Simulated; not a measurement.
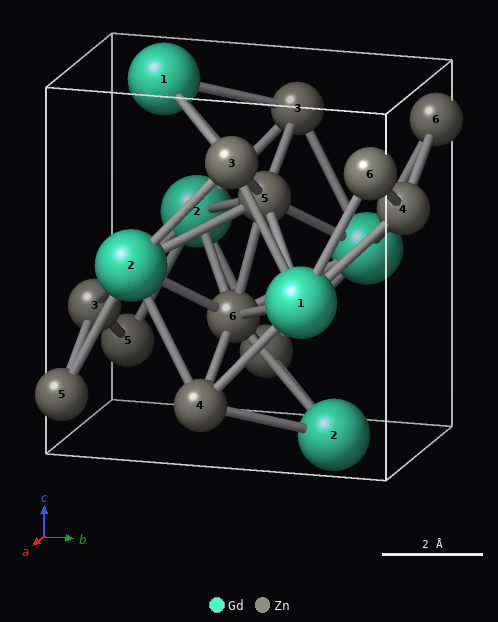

*The input geometry (ball-and-stick view of the cell 2 times as large as that of the calculation, set on its symmetry axes, seen slightly off an axis; atoms are numbered from 1 in the order of the input). An atom can appear more than once, as a periodic image.*

**GdZn2: single-point calculation**

The run: single-point calculation of GdZn2 (Imma, 6 atoms in the cell). Method and program: DFT PBEsol, scalar-relativistic, plane waves, PAW, spin-polarised.

The structure derives from a Materials Project entry. Figures and captions count atoms from 1; the log counts them from 0 in places.

## What the program printed
```
Gd: projections on atomic orbitals take those of the free atom [Kr 4d10] 4f7 5s2 5p6 5d1 6s2, of charge +0.00 (hamiltonian.pseudopotentials.projection_atoms); the dataset's partial waves leave at most 2.5e-4 of an orbital's norm unspanned inside its sphere
Engine: dft, aarch64-unknown-linux-gnu
Pseudopotentials: kind: paw
Pseudopotential: Gd, paw, valence charge 18, recommended cutoff 420 eV (normal), Gd.paw
Pseudopotential: Zn, paw, valence charge 12, recommended cutoff 420 eV (normal), Zn.paw
Functional definition: PBEsol
  exchange = pbesol_x
  correlation = pbesol_c
Crystal: 6 atoms, lattice volume = 122.045 Å³
Basis set: ecut = 420 eV, 2393 PW (Γ), exchange–correlation on 80×80×80 points (8 copies of the dense FFT grid, shifted against one another)
Bands: 59, of which v1, the nominal top of the filled ones, is band 42 counted from 1 (41 counted from 0)
Symmetry: 8 space group operations
Space group: Imma (ITA 74), of the structure as read, at distance tolerance 5.0e-5 Å
Magnetic group: BNS 74.554 (UNI 652), of the structure as read, at distance tolerance 5.0e-5 Å
k-points: 46 of 216
Non-local potential: Gd, projectors of the file, l = 0: 3, l = 1: 2, l = 2: 2, l = 3: 3
Non-local potential: Zn, projectors of the file, l = 0: 2, l = 1: 2, l = 2: 3, l = 3: 1
PAW form: soft (Blöchl's): semilocal exchange-correlation on the pseudo side does not see the compensation charge
PAW frozen core: Gd, regenerated for the run's functional, and the local potential with it (the file was generated under x = pbe(κ = 0.804, μ = 0.2195149727645171), c = pbe(β = 0.06672455060314922))
PAW frozen core: Zn, regenerated for the run's functional, and the local potential with it (the file was generated under x = pbe(κ = 0.804, μ = 0.2195149727645171), c = pbe(β = 0.06672455060314922))
PAW one-centre angular grid: Gd, 590 points (default); XC on 64 Gauss nodes
PAW one-centre angular grid: Zn, 590 points (default); XC on 64 Gauss nodes
Initial density: superposition of atomic densities (chi_scale 0.1, normalization cell)
Starting moments: Σ|m| = 14 μB on 2 of 6 sites
Initial wavefunctions: pseudopotential atomic-orbital guess
Functional: x = pbesol(κ = 0.804, μ = 0.12345679012345678), c = pbesol(β = 0.046)
SCF iter   1: F=—  HF=-31577.878469 eV  |F-HF|=—  |Δ(HF+E_count)|=         —  Δρ=2.14e-1 (↑1.75e-1 ↓2.14e-1)  dr2=5.11e0  dr2_m=4.14e1  M=15.840 μB ∫|m|=15.846 μB  β_m=1.00  ethr=3.10e-3  ⟨swp⟩=6.1  Hψ=21435  notcnv=0  defer=7
preconditioner: auto → Kerker (q_TF=auto, 2.564 Å⁻¹)  [metal: Δε(μ)=0.004 eV  Ē_g=9.069 eV  σ=0.100 eV  W_gap=0.02  n_scr=36 (ndim 8)  ℏωp=30.1 eV  f_vac=0.000  D(μ)=4.92/eV (n_scr^D=40)]
spin=Collinear: Kerker preconditioning applied to the charge; magnetization (m = ρ↑ − ρ↓) channel mixes plain (no charge-response kernel on spin).
SCF iter   2: F=—  HF=-31569.945260 eV  |F-HF|=—  |Δ(HF+E_count)|=    7.93e0  Δρ=1.71e-2 (↑1.49e-2 ↓1.71e-2)  dr2=1.16e0  dr2_m=8.17e-2  M=14.622 μB ∫|m|=14.629 μB  β_m=0.30  ethr=3.10e-3  ⟨swp⟩=2.6  Hψ=11931  notcnv=0  defer=447
SCF iter   3: F=—  HF=-31576.473666 eV  |F-HF|=—  |Δ(HF+E_count)|=    6.53e0  Δρ=2.99e-2 (↑8.95e-3 ↓2.99e-2)  dr2=1.39e0  dr2_m=2.13e-1  M=15.212 μB ∫|m|=15.230 μB  β_m=1.00  ethr=1.38e-3  ⟨swp⟩=3.0  Hψ=11878  notcnv=0  defer=332
SCF iter   4: F=—  HF=-31578.685038 eV  |F-HF|=—  |Δ(HF+E_count)|=    2.21e0  Δρ=1.20e-2 (↑1.12e-2 ↓1.20e-2)  dr2=6.90e-1  dr2_m=1.30e-3  M=14.980 μB ∫|m|=15.003 μB  β_m=0.30  ethr=1.38e-3  ⟨swp⟩=2.0  Hψ=6776  notcnv=0  defer=332
SCF iter   5: F=—  HF=-31580.279231 eV  |F-HF|=—  |Δ(HF+E_count)|=    1.59e0  Δρ=3.95e-3 (↑3.95e-3 ↓3.92e-3)  dr2=3.58e-2  dr2_m=4.67e-3  M=14.817 μB ∫|m|=14.830 μB  β_m=0.30  ethr=8.21e-4  ⟨swp⟩=3.0  Hψ=10800  notcnv=0  defer=337
SCF iter   6: F=—  HF=-31581.079140 eV  |F-HF|=—  |Δ(HF+E_count)|=   8.00e-1  Δρ=2.71e-3 (↑2.71e-3 ↓2.59e-3)  dr2=1.91e-2  dr2_m=2.50e-3  M=14.816 μB ∫|m|=14.829 μB  β_m=1.00  ethr=4.26e-5  ⟨swp⟩=2.5  Hψ=8799  notcnv=0  defer=406
SCF iter   7: F=—  HF=-31581.471656 eV  |F-HF|=—  |Δ(HF+E_count)|=   3.93e-1  Δρ=1.30e-3 (↑7.15e-4 ↓1.30e-3)  dr2=1.72e-3  dr2_m=5.71e-4  M=14.746 μB ∫|m|=14.759 μB  β_m=0.30  ethr=2.27e-5  ⟨swp⟩=2.5  Hψ=10098  notcnv=0  defer=406
SCF iter   8: F=—  HF=-31581.665239 eV  |F-HF|=—  |Δ(HF+E_count)|=   1.94e-1  Δρ=7.64e-4 (↑7.46e-4 ↓7.64e-4)  dr2=5.05e-4  dr2_m=3.32e-4  M=14.748 μB ∫|m|=14.762 μB  β_m=1.00  ethr=2.05e-6  ⟨swp⟩=2.0  Hψ=10043  notcnv=0  defer=404
SCF iter   9: F=—  HF=-31581.762282 eV  |F-HF|=—  |Δ(HF+E_count)|=   9.70e-2  Δρ=8.54e-4 (↑5.71e-4 ↓8.54e-4)  dr2=1.26e-3  dr2_m=8.46e-5  M=14.733 μB ∫|m|=14.748 μB  β_m=1.00  ethr=6.01e-7  ⟨swp⟩=2.5  Hψ=10342  notcnv=0  defer=404
SCF iter  10: F=—  HF=-31581.809271 eV  |F-HF|=—  |Δ(HF+E_count)|=   4.70e-2  Δρ=8.31e-4 (↑3.03e-4 ↓8.31e-4)  dr2=2.13e-3  dr2_m=8.60e-5  M=14.726 μB ∫|m|=14.743 μB  β_m=1.00  ethr=6.01e-7  ⟨swp⟩=2.1  Hψ=8895  notcnv=0  defer=404
SCF iter  11: F=—  HF=-31581.833165 eV  |F-HF|=—  |Δ(HF+E_count)|=   2.39e-2  Δρ=6.48e-4 (↑5.27e-4 ↓6.48e-4)  dr2=2.11e-3  dr2_m=6.36e-6  M=14.722 μB ∫|m|=14.739 μB  β_m=1.00  ethr=6.01e-7  ⟨swp⟩=2.0  Hψ=9124  notcnv=0  defer=404
SCF iter  12: F=—  HF=-31581.845795 eV  |F-HF|=—  |Δ(HF+E_count)|=   1.26e-2  Δρ=3.56e-4 (↑3.56e-4 ↓2.63e-4)  dr2=6.00e-4  dr2_m=4.56e-6  M=14.719 μB ∫|m|=14.736 μB  β_m=0.30  ethr=6.01e-7  ⟨swp⟩=2.0  Hψ=8860  notcnv=0  defer=404
Mixer restart at iter 12: flushing history
spin-set hold released at iteration 12 (site moments contracting): the magnetisation degrees of freedom join the quasi-Newton model from the next iteration; the mixer history was flushed
SCF iter  13: F=—  HF=-31581.852375 eV  |F-HF|=—  |Δ(HF+E_count)|=   6.58e-3  Δρ=2.31e-4 (↑2.31e-4 ↓1.29e-4)  dr2=2.11e-4  dr2_m=8.81e-6  M=14.717 μB ∫|m|=14.734 μB  β_m=0.65  ethr=6.01e-7  ⟨swp⟩=2.0  Hψ=7625  notcnv=0  defer=404
SCF iter  14: F=—  HF=-31581.859357 eV  |F-HF|=—  |Δ(HF+E_count)|=   6.98e-3  Δρ=7.85e-4 (↑3.17e-4 ↓7.85e-4)  dr2=1.47e-3  dr2_m=7.32e-5  M=14.727 μB ∫|m|=14.745 μB  β_m=0.48  ethr=2.51e-7  ⟨swp⟩=2.0  Hψ=9603  notcnv=0  defer=404
SCF iter  15: F=—  HF=-31581.858984 eV  |F-HF|=—  |Δ(HF+E_count)|=   3.73e-4  Δρ=8.87e-5 (↑6.07e-5 ↓8.87e-5)  dr2=3.62e-5  dr2_m=1.47e-6  M=14.718 μB ∫|m|=14.736 μB  β_m=0.73  ethr=2.51e-7  ⟨swp⟩=2.1  Hψ=9551  notcnv=0  defer=405
SCF iter  16: F=—  HF=-31581.858974 eV  |F-HF|=—  |Δ(HF+E_count)|=   1.01e-5  Δρ=3.95e-5 (↑3.95e-5 ↓3.03e-5)  dr2=7.26e-6  dr2_m=4.53e-7  M=14.718 μB ∫|m|=14.735 μB  β_m=0.81  ethr=4.30e-8  ⟨swp⟩=1.6  Hψ=6118  notcnv=0  defer=434
SCF iter  17: F=—  HF=-31581.858975 eV  |F-HF|=—  |Δ(HF+E_count)|=   5.83e-7  Δρ=3.84e-5 (↑1.22e-5 ↓3.84e-5)  dr2=1.52e-6  dr2_m=4.13e-7  M=14.717 μB ∫|m|=14.735 μB  β_m=0.90  ethr=8.64e-9  ⟨swp⟩=2.0  Hψ=8866  notcnv=0  defer=434
SCF iter  18: F=—  HF=-31581.858976 eV  |F-HF|=—  |Δ(HF+E_count)|=   1.05e-6  Δρ=2.74e-5 (↑2.32e-5 ↓2.74e-5)  dr2=1.52e-6  dr2_m=4.66e-8  M=14.717 μB ∫|m|=14.735 μB  β_m=0.67  ethr=1.81e-9  ⟨swp⟩=2.0  Hψ=8861  notcnv=0  defer=434
SCF iter  19: F=-31581.858975 eV  HF=-31581.858975 eV  |F-HF|=1.58e-9  |Δ(HF+E_count)|=   9.48e-7  Δρ=2.52e-6 (↑2.52e-6 ↓2.19e-6)  dr2=1.98e-8  dr2_m=1.85e-9  M=14.717 μB ∫|m|=14.735 μB  ethr=1.19e-10  ⟨swp⟩=11.1  Hψ=27948  notcnv=0
SCF 1 converged in 19 iterations: F = -31581.858975 eV  dr2 = 1.98e-8
  greatest PAW one-centre occupation: 0.999 electrons in one spin orbital (limit 2), on the Gd atom at site 1 (counted from 0), in its partial waves of l = 0
```

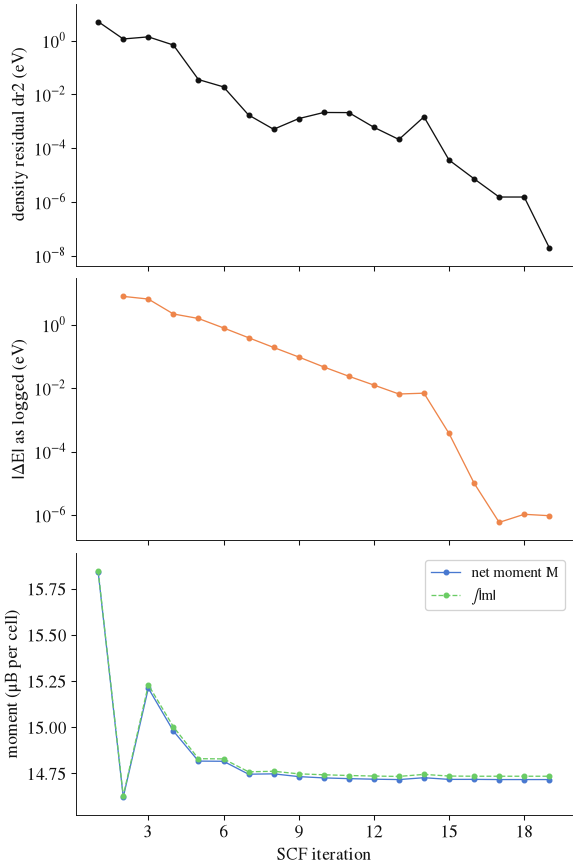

*Convergence of the self-consistent field: density residual dr2, size of the energy change and magnetic moment against the SCF iteration.*

The residual falls unevenly and jumps up by a factor of two or more 2 times on the way down. The net moment goes from 15.8 to 14.7 μB per cell.

```
SCF converged after 19 iterations
Magnetization: 14.7172 μB (49.3586 up, 34.6414 down)
Absolute magnetization: 14.7370 μB (∫|ρ↑−ρ↓|, with the PAW one-centre terms)
Spin contamination: 0.0521 ħ² per cell (⟨S²⟩ above its minimum at these occupations)
Per-site moments (μB) at R_I (Å): [(7.040479327789997, 1.2664266430946354), (7.040479327789998, 1.2664266430946356), (0.010735509651728084, 1.065964642238795), (0.010735509651728183, 1.065964642238795), (0.010735509651728087, 1.065964642238795), (0.010735509651728072, 1.065964642238795)]
Free energy (F): -31581.858975 eV
Harris-Foulkes:  -31581.858975 eV  (|F-HF|=1.58e-9)
Internal energy: -31581.830666 eV  (E = F + TS)
E sigma→0 (E₀):  -31581.844821 eV
Entropy (-TS):   -0.028309 eV (-4.718 meV/atom)
Fermi energy:    11.708539 eV
--- Per-component energies (eV) ---
  E_band       = 176.009367
  E_kinetic    = 1330.532146
  E_local      = -10312.963632  (includes V_loc(G=0)·N_el)
  E_nonlocal   = 3024.724204
  E_hartree    = 4307.716391
  E_xc         = -1009.631084
  E_vxc        = -719.217425  (∫ρ·V_xc dr)
  E_paw        = -19837.773149  (= ΣΔE_a)
  E_vpaw       = -1762.495224  (= ΣTr[D̂ρ^β])
  E_aug_tail   = -0.001454  (compensation charges beyond the density's cutoff)
  E_ewald      = -9088.945849
  E_core_change = 4.511761  (= ΣΔE_core)
  E_smearing   = -0.028309  (= −TS)
  E_closure    = 0.000000  (closes the sum)
  Σ components = -31581.858975   (vs F -31581.858975, Δ=0.00e0)
--- Forces (eV/Å), atoms counted from 1 ---
  atom   1  Gd     0.00000000     0.00000000     0.06815330
  atom   2  Gd     0.00000000     0.00000000    -0.06815330
  atom   3  Zn     0.00000000     0.03606526    -0.02122282
  atom   4  Zn     0.00000000    -0.03606526     0.02122282
  atom   5  Zn     0.00000000     0.03606526     0.02122282
  atom   6  Zn     0.00000000    -0.03606526    -0.02122282
  max |Σ_I F_I| component: 1.39e-17 eV/Å
--- Stress (GPa, compression-positive) ---
       -2.675588       0.000000       0.000000
        0.000000      -2.669887       0.000000
        0.000000       0.000000      -3.335344
  P = ⅓ Tr σ = -2.8936 GPa (-28.936 kbar)
--- Band table (eV; the first three rows and the last of 92) ---
  k-point 0 ↑: bands = ["-33.2864", "-33.2598", "-10.9044", "-10.7732", "-10.7030", "-10.6871", "-10.6811", "-10.5414", "3.6222", "4.4106", "4.4359", "4.4665", "4.4744", "4.5012", "4.5304", "4.6329", "4.6445", "4.6975", "4.7566", "4.7826", "4.7994", "4.8051", "4.8310", "4.9319", "4.9752", "5.0217", "5.1550", "5.1638", "5.1642", "7.1868", "7.2179", "7.2211", "7.2375", "7.2498", "7.2552", "7.2557", "7.2587", "7.2684", "7.2788", "7.2818", "7.2820", "7.2877", "7.3005", "7.3515", "9.4885", "10.2505", "10.4636", "10.6402", "10.8138", "11.2478", "11.9283", "13.5501", "14.5530", "14.7310", "15.3375", "15.3550", "16.0240", "16.2175", "17.2877"]
  k-point 1 ↑: bands = ["-33.2843", "-33.2613", "-10.8809", "-10.7727", "-10.7165", "-10.6974", "-10.6820", "-10.5655", "3.9325", "4.3621", "4.4385", "4.4827", "4.4904", "4.5190", "4.5480", "4.5628", "4.6427", "4.6978", "4.7082", "4.7713", "4.7874", "4.9041", "4.9050", "4.9551", "4.9710", "5.0179", "5.1161", "5.1399", "5.2478", "7.1928", "7.1997", "7.2230", "7.2311", "7.2467", "7.2515", "7.2628", "7.2628", "7.2667", "7.2746", "7.2777", "7.2780", "7.2873", "7.2953", "7.4392", "8.5185", "10.0670", "10.6151", "10.9217", "11.1867", "11.2299", "11.8837", "13.6414", "13.9909", "14.8627", "15.2470", "15.4068", "15.6781", "16.5327", "16.7754"]
  k-point 2 ↑: bands = ["-33.2789", "-33.2656", "-10.8202", "-10.7738", "-10.7419", "-10.7127", "-10.6880", "-10.6280", "4.3207", "4.3293", "4.4397", "4.4499", "4.4862", "4.5013", "4.5417", "4.6007", "4.6959", "4.7384", "4.7478", "4.8108", "4.8120", "4.8798", "5.0109", "5.0173", "5.0471", "5.0581", "5.1327", "5.2907", "5.3182", "7.1810", "7.1929", "7.2204", "7.2334", "7.2461", "7.2484", "7.2598", "7.2612", "7.2615", "7.2724", "7.2737", "7.2826", "7.2832", "7.2844", "7.5891", "7.7496", "9.1688", "10.5055", "10.8060", "11.3236", "11.4561", "11.9249", "12.7778", "13.5354", "14.9001", "15.2881", "15.9122", "16.4079", "16.4922", "17.0083"]
  k-point 45 ↓: bands = ["-30.1930", "-30.1740", "-8.6898", "-8.5971", "-8.4538", "-8.3879", "-8.3470", "-8.1891", "4.3492", "4.4322", "4.4369", "4.4653", "4.4950", "4.5422", "4.5911", "4.6551", "4.6647", "4.6962", "4.7486", "4.7607", "4.9180", "4.9321", "4.9358", "4.9585", "5.0060", "5.0946", "5.1562", "5.1659", "6.5066", "6.9449", "6.9906", "8.7373", "11.5221", "11.7001", "12.1393", "12.1898", "12.2384", "12.3173", "12.3389", "12.3575", "12.3850", "12.4084", "12.4085", "12.4199", "12.4443", "12.4613", "12.4896", "12.7644", "13.1797", "13.3217", "14.0577", "14.2060", "14.3921", "15.0553", "15.1183", "15.3631", "15.4027", "16.2029", "16.4213"]
--- Löwdin populations: 6 sites ---
  site symbol       q [e]    m [muB]
     0     Gd     18.8474     7.3285
     1     Gd     18.8474     7.3285
     2     Zn     11.1229    -0.0140
     3     Zn     11.1229    -0.0140
     4     Zn     11.1229    -0.0140
     5     Zn     11.1229    -0.0140
  spilling = 0.021591 (of n_electrons = 84.000000)
--- Occupation matrices: 2 shells (Löwdin-built; ε = 2.00e-2, provisional) ---
  Gd0 f_4F: site group C2v (mm2)
  Gd0 f_4F up     Tr n = 6.9955  λ = 0.999 0.999 0.999 0.999 0.999 0.999 1.000  [7× z3 0.14 A1(0.29)]
  Gd0 f_4F dn     Tr n = 0.1412  λ = 0.009 0.013 0.021 0.023 0.023 0.023 0.029  [7× z3 0.14 A1(0.29)]
  Gd1 f_4F: site group C2v (mm2)
  Gd1 f_4F up     Tr n = 6.9955  λ = 0.999 0.999 0.999 0.999 0.999 0.999 1.000  [7× z3 0.14 A1(0.29)]
  Gd1 f_4F dn     Tr n = 0.1412  λ = 0.009 0.013 0.021 0.023 0.023 0.023 0.029  [7× z3 0.14 A1(0.29)]
  Tr n, λ and their labels are of the run-group-symmetrised matrices; stabiliser: 8 of 16 elements of G0×{1,Θ} (closed), max defect 1.1e-15 at τ = 4.2e-3
```

## File populations.tsv
```
# site	symbol	l	j	q_up	q_dn
# orbitals = lowdin
# n_electrons = 84.000000
# spilling = 0.021591
# projection_atom_Gd: [Kr 4d10] 4f7 5s2 5p6 5d1 6s2
0	Gd	0_5S	-	0.991833	0.992914
0	Gd	0_6S	-	0.504982	0.480270
0	Gd	1_5P	-	2.996000	2.990302
0	Gd	2_5D	-	1.599650	1.154809
0	Gd	3_4F	-	6.995475	0.141151
1	Gd	0_5S	-	0.991833	0.992914
1	Gd	0_6S	-	0.504982	0.480270
1	Gd	1_5P	-	2.996000	2.990302
1	Gd	2_5D	-	1.599650	1.154809
1	Gd	3_4F	-	6.995475	0.141151
2	Zn	0_4S	-	0.581690	0.597715
2	Zn	2_3D	-	4.972786	4.970716
3	Zn	0_4S	-	0.581690	0.597715
3	Zn	2_3D	-	4.972786	4.970716
4	Zn	0_4S	-	0.581690	0.597715
4	Zn	2_3D	-	4.972786	4.970716
5	Zn	0_4S	-	0.581690	0.597715
5	Zn	2_3D	-	4.972786	4.970716
```

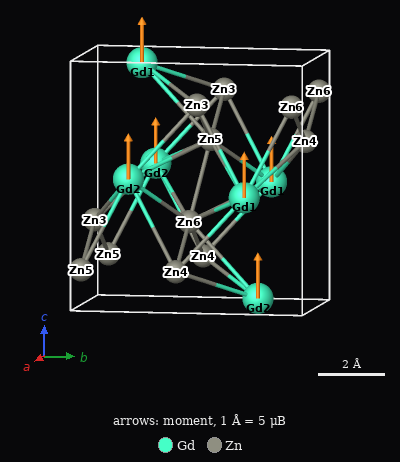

*Magnetic moments of the sites as orange arrows (ball-and-stick view of the cell 2 times as large as that of the calculation, set on its symmetry axes, seen slightly off an axis; atoms are numbered from 1 in the order of the input); small moments hardly show. The run is collinear, so the axis drawn is arbitrary.*

Site moments: Gd1, Gd2 (7.04 μB). They are counted near the atoms and needn't add up to the moment of the cell.

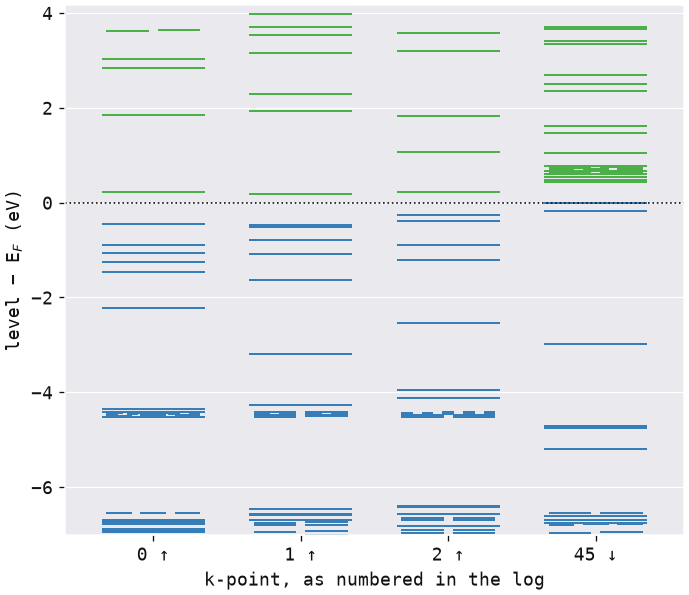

*Kohn–Sham levels near the Fermi level (dotted) at the few k-points that the log prints; levels within 0.02 eV of each other stand side by side.*

The system is metallic on the full mesh.

This output came from the following input.

## The input
```yaml
crystal:
  lattice:
    - [-2.2401467, 3.5764888, 3.80825333]
    - [2.2401467, -3.5764888, 3.80825333]
    - [2.2401467, 3.5764888, -3.80825333]
  atoms:
    - { symbol: Gd, position: [0.21750602, 0.46750602, 0.75], spin: 7.0 }
    - { symbol: Gd, position: [0.78249398, 0.53249398, 0.25], spin: 7.0 }
    - { symbol: Zn, position: [0.38030185, 0.834570135, 0.545731715] }
    - { symbol: Zn, position: [0.61969815, 0.165429865, 0.454268285] }
    - { symbol: Zn, position: [0.21116158, 0.165429865, 0.045731715] }
    - { symbol: Zn, position: [0.78883842, 0.834570135, 0.954268285] }
basis:
  ecutwfc: 420
kpoints:
  mp_grid: { grid: [6, 6, 6] }
hamiltonian:
  xc: pbesol
scf:
  occupations: { method: gaussian, width: 0.1 }
  lower_state_search: "off"
output:
  forces: true
  stress: true
  eigenvalues: true
  populations: true
  hubbard: { sites: [{ species: Gd, l: f }] }
magnetization:
  spin_polarized: true
```

Run as:
```bash
dft run input.yaml --threads 8 --pin off --max-ram 14336MiB --backend cpu --events-out ev --progress --plain --runs-dir out
```

## Key numbers

- outcome: converged
- space group (tolerance 0.01 Å): Imma (74)
- electrons treated: 84
- free energy: −31581.8590 eV
- Fermi energy: 11.709 eV
- gap on the k-point mesh: none (metallic)
- net moment of the cell: 14.72 μB
- integrated absolute moment: 14.74 μB
- pressure: −2.89 GPa
- largest force (length of the vector): 0.068 eV/Å
- hardware: 8 threads of Arm Neoverse V2, 24 GiB of memory available, shared host
- wall time: 10 s (CPU time 73 s)
- peak memory: 1 GiB

## Notes

The electronic state found may not be the lowest one.
